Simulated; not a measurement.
**The vacancy V_Cl (site 1) in K2SnCl6 (P2_1/c) at charge +1**

One charge state (+1) of a vacancy in K2SnCl6 (P2_1/c), run in a cell of 54 host atoms with 1 Cl taken out.

Calculated with an electronic-structure code; plane-wave PAW DFT, PBEsol; relaxation and single points of a defect supercell at fixed charge in a uniform background.

**1. The structure**

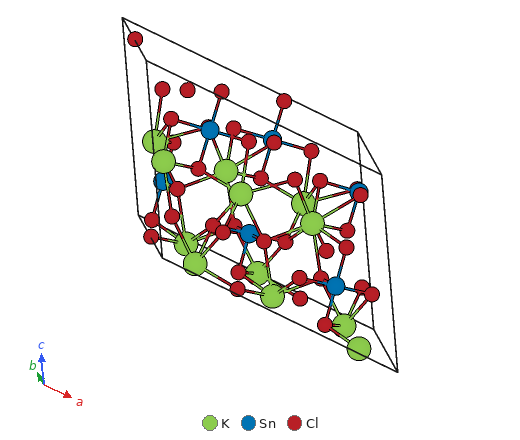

The starting structure, seen slightly off an axis (potassium green, tin blue, chlorine red). Bonds to atoms that aren't drawn are left out. Some periodic images of atoms are drawn too.

The cell holds 53 atoms: 12 K, 6 Sn and 35 Cl. Its edges and angles: a = 15.861 Å, b = 10.129 Å, c = 12.111 Å, α = 66.5°, β = 120.6°, γ = 106.8°. It derives from K2SnCl6 (space group P2_1/c). Nearest the centre at fractional (0.389, 0.604, 0.242): Sn17 at 2.44 Å, K4 at 3.19 Å, K7 at 3.20 Å, Cl41 at 3.45 Å, Cl46 at 3.46 Å, Cl19 at 3.47 Å, Cl22 at 3.47 Å, Cl29 at 3.71 Å. The cell carries charge +1.

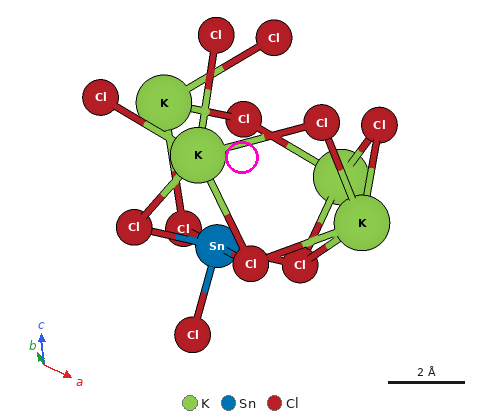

The atoms within 5 Å of the centre. A ring marks the centre wherever it is empty.

Known beforehand: the electronic dielectric constant, 2.87, and the static one, principal values (5.71, 6.14, 6.27), from a response run on this crystal (DFPT, PBEsol) at that run's own cell.

The cell's shortest repeat is 10.1 Å.

**2. Relaxation, PBEsol**

Each atom starts 0.05 Å or so off its site in a random direction. Forces are taken at one point at (¼, ¼, ¼). The cell holds 1 electron fewer than the neutral one, with a uniform background that keeps it neutral on the whole.

qp1.relax/input.yaml reads:

```yaml
crystal:
  lattice:
    - [14.09296941, 7.27671079, 0.02961497]
    - [-7.0464847, 7.27671079, -0.01480748]
    - [-6.96944623, 0.0, 9.90513841]
  atoms:
    - { symbol: K, position: [0.05718115, 0.38136179, 0.7491195] }
    - { symbol: K, position: [0.39051448, 0.04802845, 0.7491195] }
    - { symbol: K, position: [0.72384781, 0.71469512, 0.7491195] }
    - { symbol: K, position: [0.27615219, 0.28530488, 0.2508805] }
    - { symbol: K, position: [0.60948552, 0.95197155, 0.2508805] }
    - { symbol: K, position: [0.94281885, 0.61863821, 0.2508805] }
    - { symbol: K, position: [0.26481919, 0.79663787, 0.2491195] }
    - { symbol: K, position: [0.59815252, 0.46330454, 0.2491195] }
    - { symbol: K, position: [0.93148586, 0.12997121, 0.2491195] }
    - { symbol: K, position: [0.06851414, 0.87002879, 0.7508805] }
    - { symbol: K, position: [0.40184748, 0.53669546, 0.7508805] }
    - { symbol: K, position: [0.73518081, 0.20336213, 0.7508805] }
    - { symbol: Sn, position: [0.16666667, 0.33333333, 0.5] }
    - { symbol: Sn, position: [0.5, 0.0, 0.5] }
    - { symbol: Sn, position: [0.83333333, 0.66666667, 0.5] }
    - { symbol: Sn, position: [0.0, 0.0, 0.0] }
    - { symbol: Sn, position: [0.33333333, 0.66666667, 0.0] }
    - { symbol: Sn, position: [0.66666667, 0.33333333, 0.0] }
    - { symbol: Cl, position: [0.16615857, 0.55672598, 0.96869942] }
    - { symbol: Cl, position: [0.4994919, 0.22339265, 0.96869942] }
    - { symbol: Cl, position: [0.83282523, 0.89005931, 0.96869942] }
    - { symbol: Cl, position: [0.29228146, 0.90087267, 0.96415907] }
    - { symbol: Cl, position: [0.62561479, 0.56753934, 0.96415907] }
    - { symbol: Cl, position: [0.95894813, 0.23420601, 0.96415907] }
    - { symbol: Cl, position: [0.18423554, 0.59287992, 0.46869942] }
    - { symbol: Cl, position: [0.51756887, 0.25954658, 0.46869942] }
    - { symbol: Cl, position: [0.8509022, 0.92621325, 0.46869942] }
    - { symbol: Cl, position: [0.1490978, 0.07378675, 0.53130058] }
    - { symbol: Cl, position: [0.48243113, 0.74045342, 0.53130058] }
    - { symbol: Cl, position: [0.81576446, 0.40712008, 0.53130058] }
    - { symbol: Cl, position: [0.3301787, 0.97666716, 0.46415907] }
    - { symbol: Cl, position: [0.66351204, 0.64333383, 0.46415907] }
    - { symbol: Cl, position: [0.99684537, 0.3100005, 0.46415907] }
    - { symbol: Cl, position: [0.00315463, 0.6899995, 0.53584093] }
    - { symbol: Cl, position: [0.33648796, 0.35666617, 0.53584093] }
    - { symbol: Cl, position: [0.6698213, 0.02333284, 0.53584093] }
    - { symbol: Cl, position: [0.27771321, 0.72975885, 0.75807086] }
    - { symbol: Cl, position: [0.61104654, 0.39642552, 0.75807086] }
    - { symbol: Cl, position: [0.94437988, 0.06309219, 0.75807086] }
    - { symbol: Cl, position: [0.04105187, 0.76579399, 0.03584093] }
    - { symbol: Cl, position: [0.37438521, 0.43246066, 0.03584093] }
    - { symbol: Cl, position: [0.70771854, 0.09912733, 0.03584093] }
    - { symbol: Cl, position: [0.05562012, 0.93690781, 0.24192914] }
    - { symbol: Cl, position: [0.72228679, 0.27024115, 0.24192914] }
    - { symbol: Cl, position: [0.16717477, 0.10994069, 0.03130058] }
    - { symbol: Cl, position: [0.5005081, 0.77660735, 0.03130058] }
    - { symbol: Cl, position: [0.83384143, 0.44327402, 0.03130058] }
    - { symbol: Cl, position: [0.22726817, 0.2802039, 0.74192914] }
    - { symbol: Cl, position: [0.5606015, 0.94687056, 0.74192914] }
    - { symbol: Cl, position: [0.89393483, 0.61353723, 0.74192914] }
    - { symbol: Cl, position: [0.10606517, 0.38646277, 0.25807086] }
    - { symbol: Cl, position: [0.4393985, 0.05312944, 0.25807086] }
    - { symbol: Cl, position: [0.77273183, 0.7197961, 0.25807086] }
  host:
    repeats: [1, 1, 1]
    atoms:
      - { symbol: K, position: [0.05718115, 0.38136179, 0.7491195] }
      - { symbol: K, position: [0.39051448, 0.04802845, 0.7491195] }
      # ... 52 more atoms of the perfect host
total_charge: 1
basis:
  ecutwfc: 420
  xc_grid: 2
hamiltonian:
  xc: pbesol
kpoints:
  mp_grid: { grid: [1, 1, 1], shift: [0.25, 0.25, 0.25] }
scf:
  occupations: { method: fixed }
  max_iter: 100
output:
  forces: true
  charged_corrections:
    epsilon: 2.87
    static_epsilon: [[6.18, 0.0, -0.06], [0.0, 5.71, 0.0], [-0.06, 0.0, 6.23]]
    defect_position: [0.388953, 0.603574, 0.241929]
relax:
  f_tol: 0.02
  max_steps: 80
  random_displacement: { amplitude: 0.05, seed: 9272 }
checkpoint:
  write: "../qp1.relax.run"
  compress: false
  write_wavefunctions: true
  write_every: 100000
```

Launch:

```bash
$ dft run input.yaml --threads 4 --pin off --max-ram 7536MiB --backend cpu --events-out ev --progress --plain --runs-dir out
```

Numbers of over 12 decimals in the logs are rounded to 6 here.

The program printed:

```text
[... repeated set-up lines and file paths are left out, and long positions are rounded to six places ...]
Engine: dft, aarch64-unknown-linux-gnu
Pseudopotentials: kind: paw
Pseudopotential: K, paw, valence charge 9, recommended cutoff 420 eV (normal), K.paw
Pseudopotential: Sn, paw, valence charge 14, recommended cutoff 420 eV (normal), Sn.paw
Pseudopotential: Cl, paw, valence charge 7, recommended cutoff 420 eV (normal), Cl.paw
Functional definition: PBEsol
  exchange = pbesol_x
  correlation = pbesol_c
Crystal: 53 atoms, lattice volume = 1525.918 Å³
Basis set: ecut = 420 eV, 29843 PW (Γ), exchange–correlation on 216×144×162 points (8 copies of the dense FFT grid, shifted against one another)
Bands: 271, of which v1, the nominal top of the filled ones, is band 218 counted from 1 (217 counted from 0)
Symmetry: 1 space group operations
k-points: 1
Non-local potential: K, projectors of the file, l = 0: 3, l = 1: 2, l = 2: 2
Non-local potential: Sn, projectors of the file, l = 0: 2, l = 1: 2, l = 2: 2, l = 3: 2
Non-local potential: Cl, projectors of the file, l = 0: 2, l = 1: 2, l = 2: 2
PAW form: soft (Blöchl's): semilocal exchange-correlation on the pseudo side does not see the compensation charge
PAW frozen core: K, regenerated for the run's functional, and the local potential with it (the file was generated under x = pbe(κ = 0.804, μ = 0.219515), c = pbe(β = 0.066725))
PAW frozen core: Sn, regenerated for the run's functional, and the local potential with it (the file was generated under x = pbe(κ = 0.804, μ = 0.219515), c = pbe(β = 0.066725))
PAW frozen core: Cl, regenerated for the run's functional, and the local potential with it (the file was generated under x = pbe(κ = 0.804, μ = 0.219515), c = pbe(β = 0.066725))
PAW one-centre angular grid: K, 110 points (default); XC on 64 Gauss nodes
PAW one-centre angular grid: Sn, 590 points (default); XC on 64 Gauss nodes
PAW one-centre angular grid: Cl, 110 points (default); XC on 64 Gauss nodes
Initial density: superposition of atomic densities (neutral atoms scaled as one to the charged cell's electrons: chi_scale 0, normalization atom), corrected by the library's trained network
Initial wavefunctions: pseudopotential atomic-orbital guess
Functional: x = pbesol(κ = 0.804, μ = 0.123457), c = pbesol(β = 0.046)
SCF iter   1: F=—  HF=-91099.670583 eV  |F-HF|=—  |Δ(HF+E_count)|=         —  Δρ=4.25e-3  dr2=8.63e-1  ethr=1.77e-3  ⟨swp⟩=5.0  Hψ=801  notcnv=0  defer=50
preconditioner: auto → Resta (q_TF=auto, 2.214 Å⁻¹)  ε∞=2.9  [insulator: Δε(μ)=1.823 eV  Ē_g=12.869 eV  n_scr=286 (ndim 8)  ℏωp=17.8 eV  f_vac=0.083  ε∞_Penn≈2.9]
SCF iter   2: F=—  HF=-91099.440861 eV  |F-HF|=—  |Δ(HF+E_count)|=   2.30e-1  Δρ=1.70e-3  dr2=1.25e-1  ethr=1.98e-4  ⟨swp⟩=3.0  Hψ=501  notcnv=0  defer=51
SCF iter   3: F=—  HF=-91099.397149 eV  |F-HF|=—  |Δ(HF+E_count)|=   4.37e-2  Δρ=6.72e-4  dr2=2.06e-2  ethr=2.87e-5  ⟨swp⟩=3.0  Hψ=434  notcnv=0  defer=51
SCF iter   4: F=—  HF=-91099.391726 eV  |F-HF|=—  |Δ(HF+E_count)|=   5.42e-3  Δρ=1.98e-4  dr2=1.40e-3  ethr=4.73e-6  ⟨swp⟩=3.0  Hψ=500  notcnv=0  defer=51
SCF iter   5: F=—  HF=-91099.393577 eV  |F-HF|=—  |Δ(HF+E_count)|=   1.85e-3  Δρ=7.39e-5  dr2=1.48e-4  ethr=3.20e-7  ⟨swp⟩=2.0  Hψ=432  notcnv=0  defer=51
SCF iter   6: F=—  HF=-91099.393683 eV  |F-HF|=—  |Δ(HF+E_count)|=   1.07e-4  Δρ=2.98e-5  dr2=2.96e-5  ethr=3.39e-8  ⟨swp⟩=2.0  Hψ=432  notcnv=0  defer=51
SCF iter   7: F=-91099.393706 eV  HF=-91099.393701 eV  |F-HF|=4.97e-6  |Δ(HF+E_count)|=   1.81e-5  Δρ=1.20e-5  dr2=4.30e-6  ethr=2.29e-9  ⟨swp⟩=4.0  Hψ=887  notcnv=0
SCF 1 converged in 7 iterations: F = -91099.393706 eV  dr2 = 4.30e-6
  greatest PAW one-centre occupation: 0.994 electrons in one spin orbital (limit 2), on the Sn atom at site 14 (counted from 0), in its partial waves of l = 2
relax step   1: F+E_penalty+E_count = -91099.39370641 eV  Δ(F+E_penalty+E_count) = +0.000e0 eV  max|allowed force component| = 2.401e0 eV/Å  Δτ_max = 0.0000 Å  (7 SCF iters, dr2 threshold 1.00e-5 eV, accepted)
[... the SCF cycles and remarks between the steps are left out from here to the last step ...]
relax step   2: F+E_penalty+E_count = -91100.14739603 eV  Δ(F+E_penalty+E_count) = -7.537e-1 eV  max|allowed force component| = 5.196e-1 eV/Å  Δτ_max = 0.1933 Å  (5 SCF iters, dr2 threshold 1.00e-4 eV, accepted)
relax step   3: F+E_penalty+E_count = -91100.43899210 eV  Δ(F+E_penalty+E_count) = -2.916e-1 eV  max|allowed force component| = 2.470e-1 eV/Å  Δτ_max = 0.2000 Å  (7 SCF iters, dr2 threshold 1.69e-5 eV, accepted)
relax step   4: F+E_penalty+E_count = -91100.49014358 eV  Δ(F+E_penalty+E_count) = -5.115e-2 eV  max|allowed force component| = 7.004e-2 eV/Å  Δτ_max = 0.0796 Å  (6 SCF iters, dr2 threshold 3.81e-6 eV, accepted)
relax step   5: F+E_penalty+E_count = -91100.50757340 eV  Δ(F+E_penalty+E_count) = -1.743e-2 eV  max|allowed force component| = 7.571e-2 eV/Å  Δτ_max = 0.1840 Å  (8 SCF iters, accepted)
relax step   6: F+E_penalty+E_count = -91100.51942763 eV  Δ(F+E_penalty+E_count) = -1.185e-2 eV  max|allowed force component| = 3.764e-2 eV/Å  Δτ_max = 0.0502 Å  (6 SCF iters, dr2 threshold 4.61e-7 eV, accepted)
relax step   7: F+E_penalty+E_count = -91100.52593253 eV  Δ(F+E_penalty+E_count) = -6.505e-3 eV  max|allowed force component| = 2.027e-2 eV/Å  Δτ_max = 0.0763 Å  (7 SCF iters, accepted)
relax step   8: F+E_penalty+E_count = -91100.52925490 eV  Δ(F+E_penalty+E_count) = -3.322e-3 eV  max|allowed force component| = 5.415e-2 eV/Å  Δτ_max = 0.1197 Å  (8 SCF iters, accepted)
relax step   9: F+E_penalty+E_count = -91100.53075463 eV  Δ(F+E_penalty+E_count) = -1.500e-3 eV  max|allowed force component| = 3.487e-2 eV/Å  Δτ_max = 0.0432 Å  (6 SCF iters, dr2 threshold 8.51e-7 eV, accepted)
relax step  10: F+E_penalty+E_count = -91100.53335427 eV  Δ(F+E_penalty+E_count) = -2.600e-3 eV  max|allowed force component| = 3.026e-2 eV/Å  Δτ_max = 0.0612 Å  (6 SCF iters, dr2 threshold 5.04e-7 eV, accepted)
relax step  11: F+E_penalty+E_count = -91100.53488052 eV  Δ(F+E_penalty+E_count) = -1.526e-3 eV  max|allowed force component| = 1.050e-1 eV/Å  Δτ_max = 0.1572 Å  (8 SCF iters, accepted)
relax step  12: F+E_penalty+E_count = -91100.53781022 eV  Δ(F+E_penalty+E_count) = -2.930e-3 eV  max|allowed force component| = 5.723e-2 eV/Å  Δτ_max = 0.0210 Å  (4 SCF iters, dr2 threshold 8.29e-6 eV, accepted)
relax step  13: F+E_penalty+E_count = -91100.54211729 eV  Δ(F+E_penalty+E_count) = -4.307e-3 eV  max|allowed force component| = 9.841e-3 eV/Å  Δτ_max = 0.0739 Å  (6 SCF iters, dr2 threshold 9.73e-7 eV, accepted)
relax step  14: F+E_penalty+E_count = -91100.54211755 eV  Δ(F+E_penalty+E_count) = -2.582e-7 eV  max|allowed force component| = 9.877e-3 eV/Å  Δτ_max = 0.0000 Å  (3 SCF iters, accepted)
relax step  15: F+E_penalty+E_count = -91100.54225330 eV  Δ(F+E_penalty+E_count) = -1.357e-4 eV  max|allowed force component| = 6.633e-2 eV/Å  Δτ_max = 0.1443 Å  (8 SCF iters, accepted)
relax step  16: F+E_penalty+E_count = -91100.54351027 eV  Δ(F+E_penalty+E_count) = -1.257e-3 eV  max|allowed force component| = 2.015e-2 eV/Å  Δτ_max = 0.0474 Å  (5 SCF iters, dr2 threshold 4.40e-6 eV, accepted)
relax step  17: F+E_penalty+E_count = -91100.54369984 eV  Δ(F+E_penalty+E_count) = -1.896e-4 eV  max|allowed force component| = 9.308e-3 eV/Å  Δτ_max = 0.0095 Å  (5 SCF iters, accepted)
relax step  18: F+E_penalty+E_count = -91100.54387878 eV  Δ(F+E_penalty+E_count) = -1.789e-4 eV  max|allowed force component| = 6.458e-3 eV/Å  Δτ_max = 0.0210 Å  (6 SCF iters, accepted)
SCF iter   1: F=—  HF=-91100.543620 eV  |F-HF|=—  |Δ(HF+E_count)|=         —  Δρ=4.45e-4  dr2=3.10e-3  ethr=7.91e-6  ⟨swp⟩=6.0  Hψ=585  notcnv=0  defer=51
SCF iter   2: F=—  HF=-91100.542682 eV  |F-HF|=—  |Δ(HF+E_count)|=   9.38e-4  Δρ=1.81e-4  dr2=4.40e-4  ethr=7.12e-7  ⟨swp⟩=2.0  Hψ=437  notcnv=0  defer=51
SCF iter   3: F=—  HF=-91100.542543 eV  |F-HF|=—  |Δ(HF+E_count)|=   1.39e-4  Δρ=4.66e-5  dr2=3.04e-5  ethr=1.01e-7  ⟨swp⟩=2.0  Hψ=412  notcnv=0  defer=47
SCF iter   4: F=—  HF=-91100.543983 eV  |F-HF|=—  |Δ(HF+E_count)|=   1.44e-3  Δρ=1.12e-5  dr2=3.06e-6  ethr=6.98e-9  ⟨swp⟩=2.0  Hψ=440  notcnv=0  defer=47
SCF iter   5: F=—  HF=-91100.543983 eV  |F-HF|=—  |Δ(HF+E_count)|=   3.12e-7  Δρ=3.93e-6  dr2=2.97e-7  ethr=7.02e-10  ⟨swp⟩=2.0  Hψ=400  notcnv=0  defer=47
SCF iter   6: F=-91100.543983 eV  HF=-91100.543983 eV  |F-HF|=2.52e-8  |Δ(HF+E_count)|=   3.13e-7  Δρ=9.62e-7  dr2=2.32e-8  ethr=2.29e-11  ⟨swp⟩=5.0  Hψ=888  notcnv=0
SCF 19 converged in 6 iterations: F = -91100.543983 eV  dr2 = 2.32e-8
relax step  19: F+E_penalty+E_count = -91100.54398340 eV  Δ(F+E_penalty+E_count) = -1.046e-4 eV  max|allowed force component| = 5.312e-3 eV/Å  Δτ_max = 0.0292 Å  (6 SCF iters, accepted)
NSCF: frozen V_eff on 1 k-points
the band table was solved once a step of the walk had ended and its energy, with any forces and stress, was formed, with the checks that follow a solve (1355 applications of the Hamiltonian). They found nothing against the state; [...]
SCF converged after 6 iterations
Free energy (F): -91100.543983 eV
Harris-Foulkes:  -91100.543983 eV  (|F-HF|=2.52e-8)
Internal energy: -91100.543983 eV  (E = F + TS)
E sigma→0 (E₀):  -91100.543983 eV
Fermi energy:    1.541750 eV
--- Per-component energies (eV) ---
  E_band       = -3207.831247
  E_kinetic    = 9788.514529
  E_local      = -26768.969646  (includes V_loc(G=0)·N_el)
  E_nonlocal   = 1005.542698
  E_hartree    = 10992.925025
  E_xc         = -7560.372300
  E_vxc        = -6762.974297  (∫ρ·V_xc dr)
  E_paw        = -56039.503383  (= ΣΔE_a)
  E_vpaw       = -2455.798774  (= ΣTr[D̂ρ^β])
  E_aug_tail   = 0.003247  (compensation charges beyond the density's cutoff)
  E_ewald      = -22524.432938
  E_core_change = 5.748784  (= ΣΔE_core)
  E_smearing   = -0.000000  (= −TS)
  E_closure    = 0.000000  (closes the sum)
  E_deformation_potential = 9.911776  (in the stress; not in F)
  Σ components = -91100.543983   (vs F -91100.543983, Δ=0.00e0)
--- Forces (eV/Å), atoms counted from 1 ---
  atom   1  K     -0.00004644    -0.00128809    -0.00093665
  atom   2  K     -0.00124665     0.00021039     0.00006945
  [... 1 atom left out ...]
  atom   4  K      0.00009981     0.00079281    -0.00025786
  [... 2 atoms left out ...]
  atom   7  K     -0.00121803    -0.00039651     0.00046431
  [... 9 atoms left out ...]
  atom  17  Sn     0.00473114    -0.00531223     0.00188971
  [... 1 atom left out ...]
  atom  19  Cl    -0.00193082     0.00180544     0.00141947
  [... 2 atoms left out ...]
  atom  22  Cl    -0.00241420     0.00237305    -0.00387487
  [... 6 atoms left out ...]
  atom  29  Cl    -0.00062724    -0.00013227     0.00102982
  [... 2 atoms left out ...]
  atom  32  Cl    -0.00056655     0.00089115     0.00003152
  [... 2 atoms left out ...]
  atom  35  Cl     0.00002447    -0.00125660     0.00054395
  [... 5 atoms left out ...]
  atom  41  Cl    -0.00239506     0.00264787     0.00079801
  [... 4 atoms left out ...]
  atom  46  Cl     0.00072140     0.00030490     0.00014362
  [... 7 atoms left out ...]
  max |Σ_I F_I| component: 7.60e-6 eV/Å
--- Charged-cell corrections in eV (Makov–Payne, q = +1.000 e, ε = [[6.180, 0.000, -0.060], [0.000, 5.710, 0.000], [-0.060, 0.000, 6.230]]) ---
  F (periodic)     = -91100.543983  (uncorrected; the corrections below are reported, never added to it)
  E_corr1          = +0.288412  (monopole, q²α_M/2ε̄L, of the cell on which ε is isotropic)
  F Makov-Payne    = -91100.255571  (F + E_corr1; no measured alignment; for a localised charge, not one spread in a band: unchecked)
  no potential alignment in this run, which stands beside a crystal: run the host's input off dft write-host-input, and read the two finished runs by dft place-levels (neither reads a slab, a wire or a sheet, whose cell leaves a vacuum)
--- Band table (eV) ---
  k-point 0: bands = ["-25.9427", "-25.8110", "-25.8029", "-25.8018", [... 263 left out ...] "10.1315", "10.1664", "10.1830", "10.2056"]
--- Relaxed structure (19 steps of the walk, 19 accepted, 0 SCFs on fresh bases) ---
  F+E_penalty+E_count = -91100.54398340 eV   max|allowed force component| = 5.312e-3 eV/Å
  atoms:
    - { symbol: K, position: [0.054229, 0.378651, 0.740135] }
    - { symbol: K, position: [0.425659, 0.090675, 0.736942] }
    [... 1 atom left out ...]
    - { symbol: K, position: [0.228026, 0.239349, 0.246988] }
    [... 2 atoms left out ...]
    - { symbol: K, position: [0.252688, 0.807503, 0.258263] }
    [... 9 atoms left out ...]
    - { symbol: Sn, position: [0.329672, 0.669153, -0.016484] }
    [... 1 atom left out ...]
    - { symbol: Cl, position: [0.162726, 0.569712, 0.950071] }
    [... 2 atoms left out ...]
    - { symbol: Cl, position: [0.307477, 0.870926, 1.015986] }
    [... 6 atoms left out ...]
    - { symbol: Cl, position: [0.478233, 0.749203, 0.499556] }
    [... 2 atoms left out ...]
    - { symbol: Cl, position: [0.664307, 0.641858, 0.465778] }
    [... 2 atoms left out ...]
    - { symbol: Cl, position: [0.327615, 0.372120, 0.504498] }
    [... 5 atoms left out ...]
    - { symbol: Cl, position: [0.377715, 0.432881, 0.120606] }
    [... 4 atoms left out ...]
    - { symbol: Cl, position: [0.501768, 0.759531, 0.048126] }
    [... 7 atoms left out ...]
```

Elapsed: 3.8 min, on 4 threads of Arm Neoverse V2, shared host; peak memory 2.5 GiB.

(Part 1 of 2 ends here.)

[Logs are printed without paths, hosts, clocks, repeated set-up lines and the standing remarks that a program may print on its own settings, such as how far it seeks lower states.]

[Hosts, paths, dates, database ids (printed as entryN), source tags and the programs' standing remarks are cut or masked in the printed files.]

[A defect's name tells the site on which it was built; relaxed atoms can leave that site.]

[For some hosts the program warned that the k-mesh of the response run may be too coarse for force constants and the static dielectric constant; such warnings are not shown here.]
